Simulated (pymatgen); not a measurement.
# From powder lines to a crystal structure

A compound of zinc and sulfur in the ratio 1 : 1, with a density of 4.10 g/cm³, gives this powder pattern with Cu Kα radiation (1.5418 Å). What is its structure?

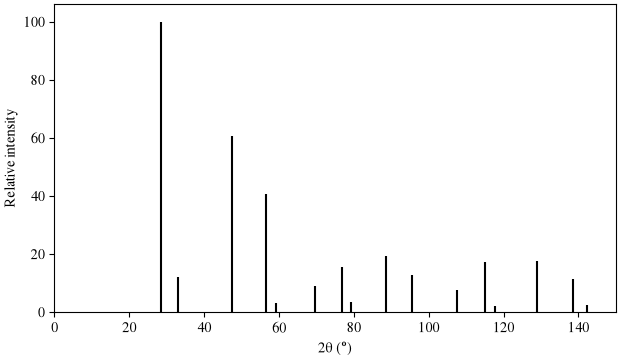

## Solution

1. With Cu Kα radiation (1.5418 Å) the first seven lines stand at 2θ = 28.61°, 33.16°, 47.59°, 56.48°, 59.23°, 69.59° and 76.90°. Their sin² θ stand to each other as 3, 4, 8, 11, 12, 16 and 19, sums of three squares. Only lines with all indices odd or all even occur, so the lattice is face-centred cubic, with a = 5.404 Å.
2. A formula unit weighs 97.4 g/mol. With the density of 4.10 g/cm³ the cell holds ρa³N_A/M = 4.00 of them, so four.
3. Four zinc atoms on a face-centred lattice leave two likely places for the four sulfur atoms: halfway along the edges (rock salt) or at a quarter of the cell's diagonals (zinc blende). In rock salt the two kinds scatter in phase for (200) and in opposite phase for (111); in zinc blende it is (200) that they weaken. Counting electrons, (200) should have about 5.9 times the intensity of (111) in rock salt and 0.09 times in zinc blende. The pattern shows 0.12, so it is zinc blende.

ZnS has the zinc blende structure, space group F4̄3m, a = 5.404 Å. Each atom has four neighbours of the other kind at √3a/4 = 2.34 Å. (The pattern is a simulation.)

Cost of the run (pymatgen, X-ray powder pattern, ZnS): 2.6 s of wall time on 1 thread of Arm Neoverse N1, shared host.
